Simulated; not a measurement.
# NiI2(H2O)2 (H₄I₂NiO₂) (triplet): a few dozen steps of dynamics

Aim: follow NiI2(H2O)2 (H₄I₂NiO₂) (triplet) for 20 steps with a Nosé-Hoover thermostat (500 K) and see how far bonds stretch and how energy moves between motion and potential.

Computed with an electronic-structure code, Gaussian basis. Level: BLYP/def2-SVP.

1 further run of the same task is left out (set aside as unsound or not needed).

## 1. The geometry

The geometry comes from an earlier relaxation with PBE-D4/def2-SVP; it is a stationary point, not always the lowest conformer. I takes the def2 core potential; no spin-orbit term is included.

9 atoms, charge 0, spin multiplicity 3.

Atoms are counted from 1 here; the program's logs count them from 0.

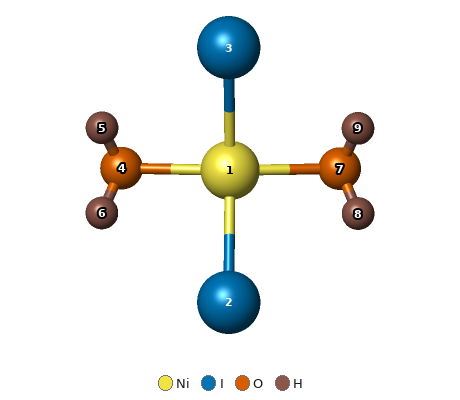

The structure; nickel yellow, iodine blue, oxygen orange, hydrogen brown; atoms are numbered from 1 in the order of the file.

## 2. The run

Contents of in.yaml:

```yaml
crystal:
  periodic: [false, false, false]
  atoms:
    - {symbol: Ni, position_ang: [-0.141997, 0.001952, -0.096813]}
    - {symbol: I, position_ang: [-0.674464, 0.107454, 2.388099]}
    - {symbol: I, position_ang: [1.992935, -0.122746, -1.474652]}
    - {symbol: O, position_ang: [-0.384448, 2.008557, -0.385599]}
    - {symbol: H, position_ang: [0.467441, 2.311471, -0.772254]}
    - {symbol: H, position_ang: [-0.424589, 2.391454, 0.519184]}
    - {symbol: O, position_ang: [-0.531265, -1.996580, -0.247787]}
    - {symbol: H, position_ang: [-0.598009, -2.313400, 0.680608]}
    - {symbol: H, position_ang: [0.294407, -2.388151, -0.610786]}
basis:
  gaussian: {orbitals: def2-SVP}
magnetization: {spin_polarized: true, initial_magnetization: 2}
hamiltonian: {xc: {name: BLYP}}
md: {timestep: 0.5 fs, n_steps: 20, ensemble: nvt_nose_hoover, temperature: 500, initial_velocities: maxwell_boltzmann, seed: 742}
scf: {omitted_lower_state_checks: [starts]}
```

Launch:

```
$ dft run in.yaml --threads 4 --pin off --events-out ev --progress --plain --max-ram 8704MiB
```

What it wrote:

```text
Functional definition: BLYP
  name "BLYP"
  cite "Becke, Phys. Rev. A 38, 3098 (1988) doi:10.1103/PhysRevA.38.3098"
  cite "Lee, Yang & Parr, Phys. Rev. B 37, 785 (1988) doi:10.1103/PhysRevB.37.785"
  parameter beta = 0.0042
  parameter a = 0.04918
  parameter b = 0.132
  parameter c = 0.2533
  parameter d = 0.349
  exchange = b88_x(beta = beta)
  correlation = lyp_c(a = a, b = b, c = c, d = d)
these checks for a lower state are left out or cut short: starts
1542 factors; their error is unknown
mean field evaluation 1: about -61371.9661 eV, gradient 8.4e1 eV
mean field evaluation 2: about -60562.3132 eV, gradient 2.6e2 eV
mean field evaluation 4: about -61349.6476 eV, gradient 1.1e2 eV
mean field evaluation 8: about -61397.6630 eV, gradient 1.0e0 eV
mean field -61397.67972532 eV, -2256.3231130633 hartree, gradient 1.7e-5 eV, S^2 2.001895; 0 other end points of the search recorded, 0 dependent functions left out
the calculation of the forces begins
reference -61397.68010192 eV, -2256.3231269033 hartree; 50, 48 occupied and 81, 83 virtual orbitals, 1542 factors
md step     0: t =     0.00 fs  T =   500.0 K  F+E_penalty+E_count = -61397.67972532 eV  E_kin = 0.452410 eV  conserved = -61397.22731532 eV  (63 SCF iters)
these checks for a lower state are left out or cut short: starts, cluster_reference, orbital_swaps, neighbouring_geometries, increment
1542 factors; their error is unknown
mean field evaluation 16: about -61397.6872 eV, gradient 1.3e0 eV
mean field -61397.65752228 eV, -2256.3222971169 hartree, gradient 5.2e-6 eV, S^2 2.001887; 0 other end points of the search recorded, 0 dependent functions left out
the calculation of the forces begins
reference -61397.65789836 eV, -2256.3223109374 hartree; 50, 48 occupied and 81, 83 virtual orbitals, 1542 factors
md step     1: t =     0.50 fs  T =   475.7 K  F+E_penalty+E_count = -61397.65752228 eV  E_kin = 0.430387 eV  conserved = -61397.22713546 eV  (50 SCF iters)
these checks for a lower state are left out or cut short: starts, cluster_reference, orbital_swaps, neighbouring_geometries, increment
1542 factors; their error is unknown
mean field evaluation 32: about -61397.6075 eV, gradient 7.5e-2 eV
mean field -61397.60752856 eV, -2256.3204598816 hartree, gradient 5.3e-6 eV, S^2 2.001880; 0 other end points of the search recorded, 0 dependent functions left out
the calculation of the forces begins
reference -61397.60790412 eV, -2256.3204736830 hartree; 50, 48 occupied and 81, 83 virtual orbitals, 1542 factors
md step     2: t =     1.00 fs  T =   421.9 K  F+E_penalty+E_count = -61397.60752856 eV  E_kin = 0.381746 eV  conserved = -61397.22578405 eV  (49 SCF iters)
these checks for a lower state are left out or cut short: starts, cluster_reference, orbital_swaps, neighbouring_geometries, increment
1542 factors; their error is unknown
mean field -61397.55205575 eV, -2256.3184212932 hartree, gradient 1.9e-5 eV, S^2 2.001876; 0 other end points of the search recorded, 0 dependent functions left out
the calculation of the forces begins
reference -61397.55243085 eV, -2256.3184350778 hartree; 50, 48 occupied and 81, 83 virtual orbitals, 1542 factors
md step     3: t =     1.50 fs  T =   362.8 K  F+E_penalty+E_count = -61397.55205575 eV  E_kin = 0.328233 eV  conserved = -61397.22382816 eV  (46 SCF iters)
these checks for a lower state are left out or cut short: starts, cluster_reference, orbital_swaps, neighbouring_geometries, increment
1542 factors; their error is unknown
mean field -61397.52119573 eV, -2256.3172872086 hartree, gradient 5.2e-6 eV, S^2 2.001873; 0 other end points of the search recorded, 0 dependent functions left out
the calculation of the forces begins
reference -61397.52157048 eV, -2256.3173009802 hartree; 50, 48 occupied and 81, 83 virtual orbitals, 1542 factors
md step     4: t =     2.00 fs  T =   329.9 K  F+E_penalty+E_count = -61397.52119573 eV  E_kin = 0.298478 eV  conserved = -61397.22273037 eV  (50 SCF iters)
these checks for a lower state are left out or cut short: starts, cluster_reference, orbital_swaps, neighbouring_geometries, increment
1542 factors; their error is unknown
mean field evaluation 64: about -61397.5669 eV, gradient 7.0e-1 eV
mean field -61397.53137543 eV, -2256.3176613057 hartree, gradient 2.0e-5 eV, S^2 2.001873; 0 other end points of the search recorded, 0 dependent functions left out
the calculation of the forces begins
reference -61397.53174994 eV, -2256.3176750685 hartree; 50, 48 occupied and 81, 83 virtual orbitals, 1542 factors
md step     5: t =     2.50 fs  T =   340.3 K  F+E_penalty+E_count = -61397.53137543 eV  E_kin = 0.307923 eV  conserved = -61397.22347730 eV  (42 SCF iters)
these checks for a lower state are left out or cut short: starts, cluster_reference, orbital_swaps, neighbouring_geometries, increment
1542 factors; their error is unknown
mean field -61397.57146948 eV, -2256.3191347346 hartree, gradient 8.9e-6 eV, S^2 2.001874; 0 other end points of the search recorded, 0 dependent functions left out
the calculation of the forces begins
reference -61397.57184385 eV, -2256.3191484927 hartree; 50, 48 occupied and 81, 83 virtual orbitals, 1542 factors
md step     6: t =     3.00 fs  T =   382.5 K  F+E_penalty+E_count = -61397.57146948 eV  E_kin = 0.346134 eV  conserved = -61397.22537886 eV  (47 SCF iters)
these checks for a lower state are left out or cut short: starts, cluster_reference, orbital_swaps, neighbouring_geometries, increment
1542 factors; their error is unknown
mean field -61397.61247419 eV, -2256.3206416302 hartree, gradient 5.6e-6 eV, S^2 2.001876; 0 other end points of the search recorded, 0 dependent functions left out
the calculation of the forces begins
reference -61397.61284851 eV, -2256.3206553861 hartree; 50, 48 occupied and 81, 83 virtual orbitals, 1542 factors
md step     7: t =     3.50 fs  T =   426.2 K  F+E_penalty+E_count = -61397.61247419 eV  E_kin = 0.385622 eV  conserved = -61397.22692109 eV  (50 SCF iters)
these checks for a lower state are left out or cut short: starts, cluster_reference, orbital_swaps, neighbouring_geometries, increment
1542 factors; their error is unknown
mean field evaluation 96: about -61397.6676 eV, gradient 7.7e-3 eV
mean field -61397.62943579 eV, -2256.3212649575 hartree, gradient 8.6e-6 eV, S^2 2.001881; 0 other end points of the search recorded, 0 dependent functions left out
the calculation of the forces begins
reference -61397.62981009 eV, -2256.3212787125 hartree; 50, 48 occupied and 81, 83 virtual orbitals, 1542 factors
md step     8: t =     4.00 fs  T =   444.5 K  F+E_penalty+E_count = -61397.62943579 eV  E_kin = 0.402224 eV  conserved = -61397.22731049 eV  (48 SCF iters)
these checks for a lower state are left out or cut short: starts, cluster_reference, orbital_swaps, neighbouring_geometries, increment
1542 factors; their error is unknown
mean field -61397.61415376 eV, -2256.3207033532 hartree, gradient 1.0e-5 eV, S^2 2.001887; 0 other end points of the search recorded, 0 dependent functions left out
the calculation of the forces begins
reference -61397.61452802 eV, -2256.3207171067 hartree; 50, 48 occupied and 81, 83 virtual orbitals, 1542 factors
md step     9: t =     4.50 fs  T =   428.3 K  F+E_penalty+E_count = -61397.61415376 eV  E_kin = 0.387546 eV  conserved = -61397.22673902 eV  (48 SCF iters)
these checks for a lower state are left out or cut short: starts, cluster_reference, orbital_swaps, neighbouring_geometries, increment
1542 factors; their error is unknown
mean field evaluation 128: about -61397.5735 eV, gradient 5.7e-6 eV
mean field -61397.57353425 eV, -2256.3192106137 hartree, gradient 5.7e-6 eV, S^2 2.001894; 0 other end points of the search recorded, 0 dependent functions left out
the calculation of the forces begins
reference -61397.57390842 eV, -2256.3192243642 hartree; 50, 48 occupied and 81, 83 virtual orbitals, 1542 factors
md step    10: t =     5.00 fs  T =   384.5 K  F+E_penalty+E_count = -61397.57353425 eV  E_kin = 0.347940 eV  conserved = -61397.22575762 eV  (50 SCF iters)
these checks for a lower state are left out or cut short: starts, cluster_reference, orbital_swaps, neighbouring_geometries, increment
1542 factors; their error is unknown
mean field -61397.52173798 eV, -2256.3173071358 hartree, gradient 5.5e-6 eV, S^2 2.001901; 0 other end points of the search recorded, 0 dependent functions left out
the calculation of the forces begins
reference -61397.52211202 eV, -2256.3173208816 hartree; 50, 48 occupied and 81, 83 virtual orbitals, 1542 factors
md step    11: t =     5.50 fs  T =   328.4 K  F+E_penalty+E_count = -61397.52173798 eV  E_kin = 0.297134 eV  conserved = -61397.22480004 eV  (50 SCF iters)
these checks for a lower state are left out or cut short: starts, cluster_reference, orbital_swaps, neighbouring_geometries, increment
1542 factors; their error is unknown
mean field -61397.47335028 eV, -2256.3155289207 hartree, gradient 5.7e-6 eV, S^2 2.001908; 0 other end points of the search recorded, 0 dependent functions left out
the calculation of the forces begins
reference -61397.47372417 eV, -2256.3155426607 hartree; 50, 48 occupied and 81, 83 virtual orbitals, 1542 factors
md step    12: t =     6.00 fs  T =   275.7 K  F+E_penalty+E_count = -61397.47335028 eV  E_kin = 0.249492 eV  conserved = -61397.22408720 eV  (50 SCF iters)
these checks for a lower state are left out or cut short: starts, cluster_reference, orbital_swaps, neighbouring_geometries, increment
1542 factors; their error is unknown
mean field evaluation 160: about -61397.4396 eV, gradient 5.3e-4 eV
mean field -61397.43956072 eV, -2256.3142871774 hartree, gradient 1.8e-5 eV, S^2 2.001912; 0 other end points of the search recorded, 0 dependent functions left out
the calculation of the forces begins
reference -61397.43993445 eV, -2256.3143009115 hartree; 50, 48 occupied and 81, 83 virtual orbitals, 1542 factors
md step    13: t =     6.50 fs  T =   238.9 K  F+E_penalty+E_count = -61397.43956072 eV  E_kin = 0.216124 eV  conserved = -61397.22369813 eV  (43 SCF iters)
these checks for a lower state are left out or cut short: starts, cluster_reference, orbital_swaps, neighbouring_geometries, increment
1542 factors; their error is unknown
mean field -61397.42658513 eV, -2256.3138103330 hartree, gradient 2.0e-5 eV, S^2 2.001913; 0 other end points of the search recorded, 0 dependent functions left out
the calculation of the forces begins
reference -61397.42695870 eV, -2256.3138240615 hartree; 50, 48 occupied and 81, 83 virtual orbitals, 1542 factors
md step    14: t =     7.00 fs  T =   224.6 K  F+E_penalty+E_count = -61397.42658513 eV  E_kin = 0.203230 eV  conserved = -61397.22365071 eV  (44 SCF iters)
these checks for a lower state are left out or cut short: starts, cluster_reference, orbital_swaps, neighbouring_geometries, increment
1542 factors; their error is unknown
mean field -61397.43518760 eV, -2256.3141264679 hartree, gradient 4.3e-6 eV, S^2 2.001912; 0 other end points of the search recorded, 0 dependent functions left out
the calculation of the forces begins
reference -61397.43556102 eV, -2256.3141401911 hartree; 50, 48 occupied and 81, 83 virtual orbitals, 1542 factors
md step    15: t =     7.50 fs  T =   233.8 K  F+E_penalty+E_count = -61397.43518760 eV  E_kin = 0.211577 eV  conserved = -61397.22394653 eV  (51 SCF iters)
these checks for a lower state are left out or cut short: starts, cluster_reference, orbital_swaps, neighbouring_geometries, increment
1542 factors; their error is unknown
mean field evaluation 192: about -61397.4606 eV, gradient 3.1e-5 eV
mean field -61397.46063505 eV, -2256.3150616444 hartree, gradient 5.1e-6 eV, S^2 2.001908; 0 other end points of the search recorded, 0 dependent functions left out
the calculation of the forces begins
reference -61397.46100832 eV, -2256.3150753621 hartree; 50, 48 occupied and 81, 83 virtual orbitals, 1542 factors
md step    16: t =     8.00 fs  T =   261.3 K  F+E_penalty+E_count = -61397.46063505 eV  E_kin = 0.236445 eV  conserved = -61397.22457560 eV  (51 SCF iters)
these checks for a lower state are left out or cut short: starts, cluster_reference, orbital_swaps, neighbouring_geometries, increment
1542 factors; their error is unknown
mean field -61397.49301180 eV, -2256.3162514681 hartree, gradient 1.4e-5 eV, S^2 2.001903; 0 other end points of the search recorded, 0 dependent functions left out
the calculation of the forces begins
reference -61397.49338490 eV, -2256.3162651792 hartree; 50, 48 occupied and 81, 83 virtual orbitals, 1542 factors
md step    17: t =     8.50 fs  T =   296.2 K  F+E_penalty+E_count = -61397.49301180 eV  E_kin = 0.267977 eV  conserved = -61397.22548167 eV  (49 SCF iters)
these checks for a lower state are left out or cut short: starts, cluster_reference, orbital_swaps, neighbouring_geometries, increment
1542 factors; their error is unknown
mean field -61397.51841947 eV, -2256.3171851829 hartree, gradient 1.8e-5 eV, S^2 2.001898; 0 other end points of the search recorded, 0 dependent functions left out
the calculation of the forces begins
reference -61397.51879235 eV, -2256.3171988857 hartree; 50, 48 occupied and 81, 83 virtual orbitals, 1542 factors
md step    18: t =     9.00 fs  T =   323.2 K  F+E_penalty+E_count = -61397.51841947 eV  E_kin = 0.292454 eV  conserved = -61397.22648723 eV  (48 SCF iters)
these checks for a lower state are left out or cut short: starts, cluster_reference, orbital_swaps, neighbouring_geometries, increment
1542 factors; their error is unknown
mean field evaluation 224: about -61397.5221 eV, gradient 1.9e-5 eV
mean field -61397.52214249 eV, -2256.3173220011 hartree, gradient 1.9e-5 eV, S^2 2.001894; 0 other end points of the search recorded, 0 dependent functions left out
the calculation of the forces begins
reference -61397.52251509 eV, -2256.3173356940 hartree; 50, 48 occupied and 81, 83 virtual orbitals, 1542 factors
md step    19: t =     9.50 fs  T =   326.6 K  F+E_penalty+E_count = -61397.52214249 eV  E_kin = 0.295538 eV  conserved = -61397.22720871 eV  (48 SCF iters)
these checks for a lower state are left out or cut short: starts, cluster_reference, orbital_swaps, neighbouring_geometries, increment
1542 factors; their error is unknown
mean field -61397.49481380 eV, -2256.3163176903 hartree, gradient 2.0e-5 eV, S^2 2.001890; 0 other end points of the search recorded, 0 dependent functions left out
the calculation of the forces begins
reference -61397.49518611 eV, -2256.3163313725 hartree; 50, 48 occupied and 81, 83 virtual orbitals, 1542 factors
these checks for a lower state are left out or cut short: starts
1542 factors; their error is unknown
mean field -61397.49481380 eV, -2256.3163176903 hartree, gradient 2.0e-5 eV, S^2 2.001890; 0 other end points of the search recorded, 0 dependent functions left out
the calculation of the forces begins
reference -61397.49518611 eV, -2256.3163313725 hartree; 50, 48 occupied and 81, 83 virtual orbitals, 1542 factors
md step    20: t =    10.00 fs  T =   296.6 K  F+E_penalty+E_count = -61397.49481380 eV  E_kin = 0.268411 eV  conserved = -61397.22709171 eV  (21 SCF iters)
Total energy: -61397.49518611 eV, -2256.3163313725 hartree
Atom 0 at    -0.105865    -0.018298    -0.104087 Å, force    -0.357384     0.931900    -0.180821 eV/Å
Atom 1 at    -0.687278     0.106506     2.405786 Å, force    -0.015293     0.017420     0.150174 eV/Å
Atom 2 at     1.986687    -0.121748    -1.483022 Å, force     0.574753    -0.055888    -0.293291 eV/Å
Atom 3 at    -0.377176     2.015795    -0.428145 Å, force    -1.057550    -0.449943     0.535051 eV/Å
Atom 4 at     0.490598     2.300022    -0.721028 Å, force     1.117702     0.417867    -0.492070 eV/Å
Atom 5 at    -0.394334     2.208991     0.536499 Å, force    -0.128088     0.313581     0.144097 eV/Å
Atom 6 at    -0.528339    -1.946368    -0.269057 Å, force    -0.057743    -0.401925     0.075303 eV/Å
Atom 7 at    -0.628213    -2.042314     0.706160 Å, force    -0.196142    -0.398149     0.259318 eV/Å
Atom 8 at     0.405306    -2.204337    -0.441491 Å, force     0.119745    -0.374863    -0.197761 eV/Å
Dipole moment:    -0.094326     0.050044    -0.052396 e Å
Checks for a lower state left out: starts
```

Run time: 88 s. Hardware: 4 threads of Intel Xeon Platinum 8488C, shared host.

## 3. The trajectory

Step by step, with energies from the first frame:

```csv
time (fs),T (K),potential (meV),conserved (meV),O4–H5 (Å)
0.0,500,0.0,0.00,0.983
0.5,476,22.2,0.18,0.958
1.0,422,72.2,1.53,0.936
1.5,363,127.7,3.49,0.921
2.0,330,158.5,4.58,0.915
2.5,340,148.4,3.84,0.919
3.0,383,108.3,1.94,0.933
3.5,426,67.3,0.39,0.953
4.0,445,50.3,0.00,0.978
4.5,428,65.6,0.58,1.004
5.0,385,106.2,1.56,1.027
5.5,328,158.0,2.51,1.047
6.0,276,206.4,3.23,1.061
6.5,239,240.2,3.62,1.069
7.0,225,253.1,3.66,1.070
7.5,234,244.5,3.37,1.064
8.0,261,219.1,2.74,1.051
8.5,296,186.7,1.83,1.032
9.0,323,161.3,0.83,1.009
9.5,327,157.6,0.11,0.984
10.0,297,184.9,0.22,0.959
```

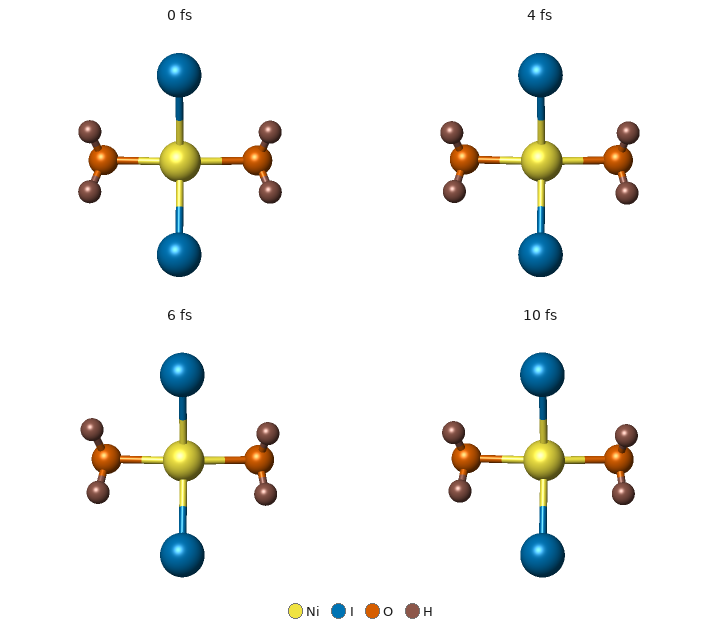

Four frames; sticks are those of the first frame.

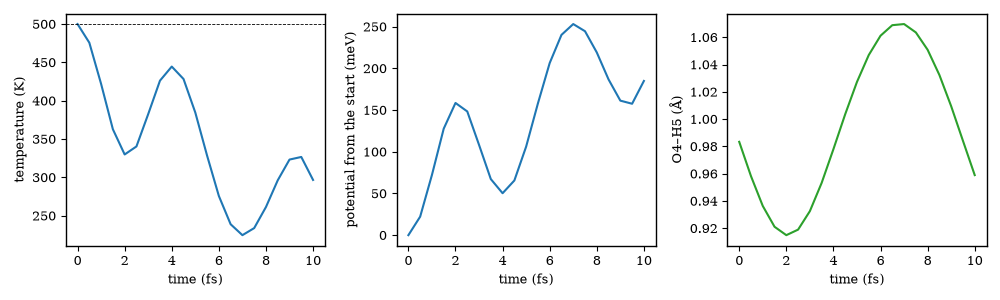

Temperature (the set value dashed), potential energy and the bond that swings most.

Positions (Å) and forces (eV/Å) at 10.0 fs:

```xyz
9

Ni   -0.106   -0.018   -0.104   -0.357    0.932   -0.181
I    -0.687    0.107    2.406   -0.015    0.017    0.150
I     1.987   -0.122   -1.483    0.575   -0.056   -0.293
O    -0.377    2.016   -0.428   -1.058   -0.450    0.535
H     0.491    2.300   -0.721    1.118    0.418   -0.492
H    -0.394    2.209    0.536   -0.128    0.314    0.144
O    -0.528   -1.946   -0.269   -0.058   -0.402    0.075
H    -0.628   -2.042    0.706   -0.196   -0.398    0.259
H     0.405   -2.204   -0.441    0.120   -0.375   -0.198
```

## 4. Outcome

| quantity | value |
| --- | --- |
| length | 20 steps of 0.5 fs |
| temperature, first and last frame | 500, 297 K |
| temperature, second half | mean 290 K, from 225 to 385 K |
| swing of the potential | 253 meV |
| largest change of the conserved energy | 4.58 meV |
| range of O4–H5 | 0.915 to 1.070 Å |

From 500 K at the start the temperature swings between 225 and 500 K: with 9 atoms it has no steady value yet; starting near a minimum, about half of the kinetic energy flows into the potential. The conserved energy moves by 4.58 meV, 1.8 % of the potential's swing, so the step is short enough for this stretch. O4–H5 swings most, by 0.15 Å; no bond breaks. A run of 10 fs gives no averages.
